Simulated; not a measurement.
**Geometry relaxation, with input and output: GeHF$_{3}$**

GeHF$_{3}$, computed with RKS PBE0-D4/def2-TZVP.

Figures and captions count atoms from 1; the log counts them from 0 in places.

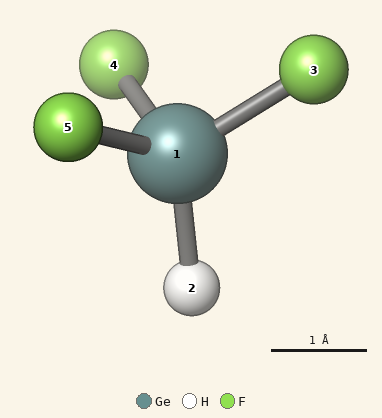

The input geometry (ball-and-stick view, seen at a tilt; atoms are numbered from 1 in the order of the input). Sticks mark near contacts.

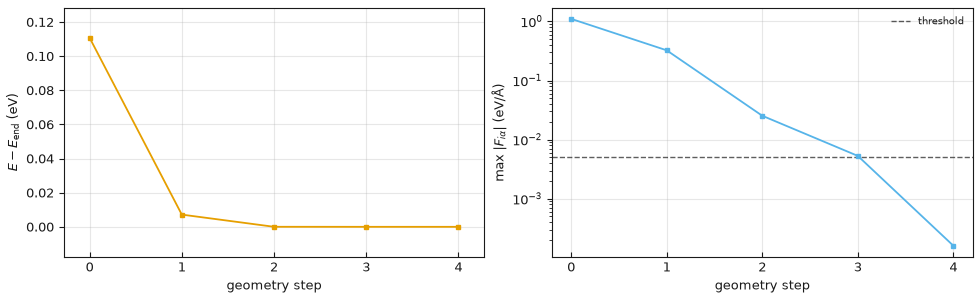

Progress of the relaxation, step by step (the first geometry is step 0 here and step 1 in the log).

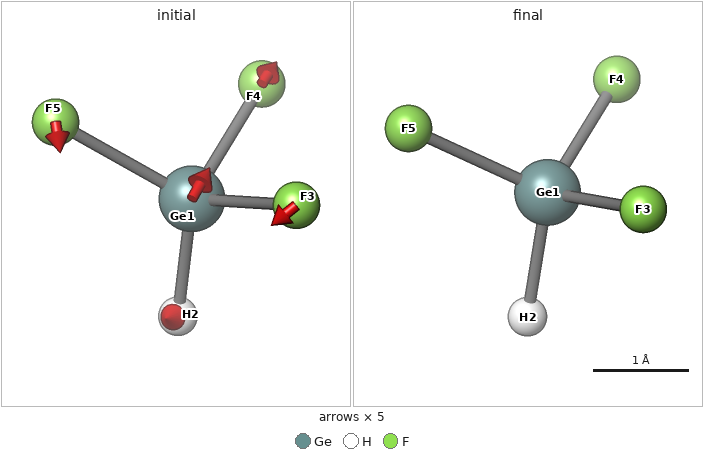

Before (left) and after (right) the relaxation, at one scale (ball-and-stick view, seen at a tilt). The red arrows give the displacements, magnified 5 times. After 4 geometry steps the energy has fallen by 0.111 eV. Largest force component: 1.1 eV/Å at the start, 0.00016 eV/Å at the end. The atom that moves furthest after the best rigid fit is Ge1 (0.090 Å). Largest moves by element: Ge 0.090 Å, H 0.080 Å, F 0.075 Å. Distances before and after: Ge1–F3 1.720 → 1.707 Å, Ge1–H2 1.512 → 1.516 Å. Among the angles that change: H2–Ge1–F4 107.0° → 112.4°, H2–Ge1–F3 117.8° → 112.4°, F3–Ge1–F4 101.1° → 106.4°. (Atoms are counted from 1 in the order of the input.)

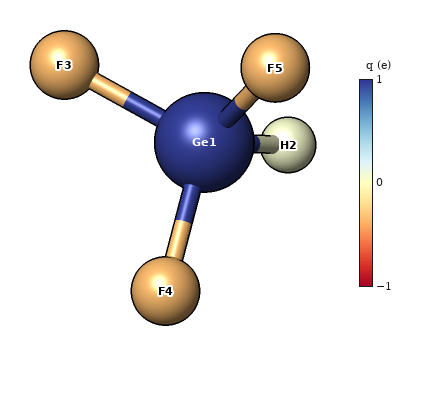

Mulliken charges, as the colour of each atom (ball-and-stick view, seen at a tilt; atoms are numbered from 1 in the order of the input; Mulliken charges depend strongly on the basis). By element: Ge +0.96, H +0.05 and F −0.34 e.

The input and output of the run follow.

## Input
```yaml
crystal:
  periodic: [false, false, false]
  atoms:
    - {symbol: Ge, position_ang: [-0.921417, 0.182729, -0.055499]}
    - {symbol: H, position_ang: [-1.202250, -1.091696, 0.708657]}
    - {symbol: F, position_ang: [-0.260490, 0.039930, -1.637545]}
    - {symbol: F, position_ang: [-2.445084, 0.909977, -0.396944]}
    - {symbol: F, position_ang: [-0.124740, 1.459222, 0.778772]}
basis:
  gaussian: {orbitals: def2-TZVP}
hamiltonian: {xc: pbe0, dispersion: d4}
relax: {f_tol: 0.005, max_steps: 200}
```

Run as:
```bash
dft run in.yaml --threads 8 --pin off --events-out ev --progress --plain --max-ram 19148MiB
```

## The program's output
```
Functional definition: PBE0
  name "PBE0"
  cite "Adamo & Barone, J. Chem. Phys. 110, 6158 (1999) doi:10.1063/1.478522"
  cite "Perdew, Burke & Ernzerhof, Phys. Rev. Lett. 77, 3865 (1996) doi:10.1103/PhysRevLett.77.3865"
  parent pbe
  parameter a = 0.25
  parameter kappa = 0.804
  parameter beta = 0.06672455060314922
  exchange = (1 - a)*pbe_x(kappa = kappa, mu = beta*pi^2/3) + a*exact_x
  correlation = pbe_c(beta = beta)
913 factors; their error is unknown
mean field evaluation 1: about -64672.0633 eV, gradient 5.9e1 eV
mean field evaluation 2: about -64663.0982 eV, gradient 1.0e2 eV
mean field evaluation 4: about -64676.6579 eV, gradient 6.3e-1 eV
mean field evaluation 8: about -64676.9573 eV, gradient 2.9e-2 eV
mean field -64676.95731595 eV, -2376.8343417450 hartree, gradient 4.6e-5 eV, S^2 0.000000; 0 other end points of the search recorded, 0 dependent functions left out
the calculation of the forces begins
reference -64676.95733367 eV, -2376.8343423961 hartree; 30, 30 occupied and 117, 117 virtual orbitals, 913 factors
relax step   1: F+E_penalty+E_count = -64677.01714725 eV  Δ(F+E_penalty+E_count) = +0.000e0 eV  max|allowed force component| = 1.106e0 eV/Å  Δτ_max = 0.0000 Å  (24 SCF iters, accepted)
these checks for a lower state are left out or cut short: starts, cluster_reference, orbital_swaps, neighbouring_geometries, increment
913 factors; their error is unknown
mean field evaluation 16: about -64676.7635 eV, gradient 1.1e-1 eV
mean field -64677.06106159 eV, -2376.8381543267 hartree, gradient 1.0e-5 eV, S^2 0.000000; 0 other end points of the search recorded, 0 dependent functions left out
the calculation of the forces begins
reference -64677.06107958 eV, -2376.8381549880 hartree; 30, 30 occupied and 117, 117 virtual orbitals, 913 factors
relax step   2: F+E_penalty+E_count = -64677.12079283 eV  Δ(F+E_penalty+E_count) = -1.036e-1 eV  max|allowed force component| = 3.245e-1 eV/Å  Δτ_max = 0.0815 Å  (29 SCF iters, accepted)
these checks for a lower state are left out or cut short: starts, cluster_reference, orbital_swaps, neighbouring_geometries, increment
913 factors; their error is unknown
mean field -64677.06811201 eV, -2376.8384134252 hartree, gradient 2.6e-5 eV, S^2 0.000000; 0 other end points of the search recorded, 0 dependent functions left out
the calculation of the forces begins
reference -64677.06813004 eV, -2376.8384140875 hartree; 30, 30 occupied and 117, 117 virtual orbitals, 913 factors
relax step   3: F+E_penalty+E_count = -64677.12793803 eV  Δ(F+E_penalty+E_count) = -7.145e-3 eV  max|allowed force component| = 2.534e-2 eV/Å  Δτ_max = 0.0164 Å  (28 SCF iters, accepted)
these checks for a lower state are left out or cut short: starts, cluster_reference, orbital_swaps, neighbouring_geometries, increment
913 factors; their error is unknown
mean field evaluation 32: about -64677.0681 eV, gradient 1.2e-4 eV
mean field -64677.06812986 eV, -2376.8384140809 hartree, gradient 8.3e-6 eV, S^2 0.000000; 0 other end points of the search recorded, 0 dependent functions left out
the calculation of the forces begins
reference -64677.06814787 eV, -2376.8384147430 hartree; 30, 30 occupied and 117, 117 virtual orbitals, 913 factors
relax step   4: F+E_penalty+E_count = -64677.12795900 eV  Δ(F+E_penalty+E_count) = -2.097e-5 eV  max|allowed force component| = 5.301e-3 eV/Å  Δτ_max = 0.0014 Å  (22 SCF iters, accepted)
these checks for a lower state are left out or cut short: starts, cluster_reference, orbital_swaps, neighbouring_geometries, increment
913 factors; their error is unknown
mean field -64677.06813059 eV, -2376.8384141077 hartree, gradient 1.0e-5 eV, S^2 0.000000; 0 other end points of the search recorded, 0 dependent functions left out
the calculation of the forces begins
reference -64677.06814860 eV, -2376.8384147698 hartree; 30, 30 occupied and 117, 117 virtual orbitals, 913 factors
relax step   5: F+E_penalty+E_count = -64677.12795975 eV  Δ(F+E_penalty+E_count) = -7.514e-7 eV  max|allowed force component| = 1.601e-4 eV/Å  Δτ_max = 0.0002 Å  (18 SCF iters, accepted)
913 factors; their error is unknown
mean field -64677.06813059 eV, -2376.8384141077 hartree, gradient 1.3e-5 eV, S^2 0.000000; 1 other end points of the search recorded, 0 dependent functions left out
the calculation of the forces begins
reference -64677.06814860 eV, -2376.8384147698 hartree; 30, 30 occupied and 117, 117 virtual orbitals, 913 factors
Total energy: -64677.12797777 eV, -2376.8406134510 hartree
Atom 0 at    -0.998201     0.225405    -0.076266 Å, force     0.000017    -0.000014     0.000007 eV/Å
Atom 1 at    -1.127160    -1.074187     0.694251 Å, force    -0.000007     0.000125    -0.000073 eV/Å
Atom 2 at    -0.223638     0.014307    -1.582931 Å, force     0.000071    -0.000077    -0.000046 eV/Å
Atom 3 at    -2.513672     0.937439    -0.409284 Å, force    -0.000160    -0.000032     0.000028 eV/Å
Atom 4 at    -0.091309     1.397198     0.771670 Å, force     0.000079    -0.000001     0.000084 eV/Å
Dipole moment:    -0.043305    -0.436421     0.258750 e Å
```

## Trajectory as extended XYZ (Å, eV, eV/Å), 5 frames, from step=1 to step=5
```
5
Properties=species:S:1:pos:R:3:forces:R:3 step=1 energy=-64677.01715
Ge   -0.9214    0.1827   -0.0555   -0.8448   1.1058  -0.6017
H    -1.2023   -1.0917    0.7087    0.3957  -0.1192   0.0480
F    -0.2605    0.0399   -1.6375    0.1792  -0.1590   0.6168
F    -2.4451    0.9100   -0.3969    0.1352  -0.2032   0.1116
F    -0.1247    1.4592    0.7788    0.1347  -0.6245  -0.1747
5
Properties=species:S:1:pos:R:3:forces:R:3 step=2 energy=-64677.12079
Ge   -0.9922    0.2190   -0.0729   -0.0727   0.3129  -0.1794
H    -1.1236   -1.0855    0.7006    0.0208   0.1035  -0.0618
F    -0.2313    0.0102   -1.5979   -0.0927   0.0277   0.3245
F    -2.5093    0.9478   -0.4156    0.2654  -0.1790   0.0901
F    -0.0975    1.4086    0.7831   -0.1208  -0.2651  -0.1734
5
Properties=species:S:1:pos:R:3:forces:R:3 step=3 energy=-64677.12794
Ge   -0.9980    0.2263   -0.0768   -0.0023  -0.0253   0.0150
H    -1.1263   -1.0740    0.6941   -0.0007   0.0099  -0.0058
F    -0.2242    0.0131   -1.5834    0.0032   0.0065  -0.0019
F    -2.5137    0.9377   -0.4094   -0.0032   0.0043  -0.0023
F    -0.0918    1.3971    0.7730    0.0030   0.0046  -0.0050
5
Properties=species:S:1:pos:R:3:forces:R:3 step=4 energy=-64677.12796
Ge   -0.9982    0.2254   -0.0762    0.0006   0.0053  -0.0031
H    -1.1271   -1.0740    0.6941   -0.0005  -0.0044   0.0026
F    -0.2237    0.0142   -1.5829   -0.0003   0.0002   0.0008
F    -2.5137    0.9374   -0.4093    0.0006  -0.0004   0.0002
F    -0.0913    1.3972    0.7717   -0.0004  -0.0006  -0.0005
5
Properties=species:S:1:pos:R:3:forces:R:3 step=5 energy=-64677.12796
Ge   -0.9982    0.2254   -0.0763    0.0000   0.0000   0.0000
H    -1.1272   -1.0742    0.6943    0.0000   0.0001  -0.0001
F    -0.2236    0.0143   -1.5829    0.0001  -0.0001   0.0000
F    -2.5137    0.9374   -0.4093   -0.0002   0.0000   0.0000
F    -0.0913    1.3972    0.7717    0.0001   0.0000   0.0001
```

## Summary

| quantity | value |
| --- | --- |
| outcome | converged |
| total energy | −64677.1280 eV |
| mean-field energy | −64677.0681 eV |
| dispersion energy | −0.0598 eV |
| SCF solution under orbital rotations | stable |
| largest force (length of the vector) at the end | under 0.001 eV/Å |
| dipole moment | 2.45 D |
| hardware | 8 threads of Arm Neoverse V1, 23 GiB of memory available, shared host |
| wall time | 4.2 s (CPU time 28 s) |
| peak memory | 0.46 GiB |
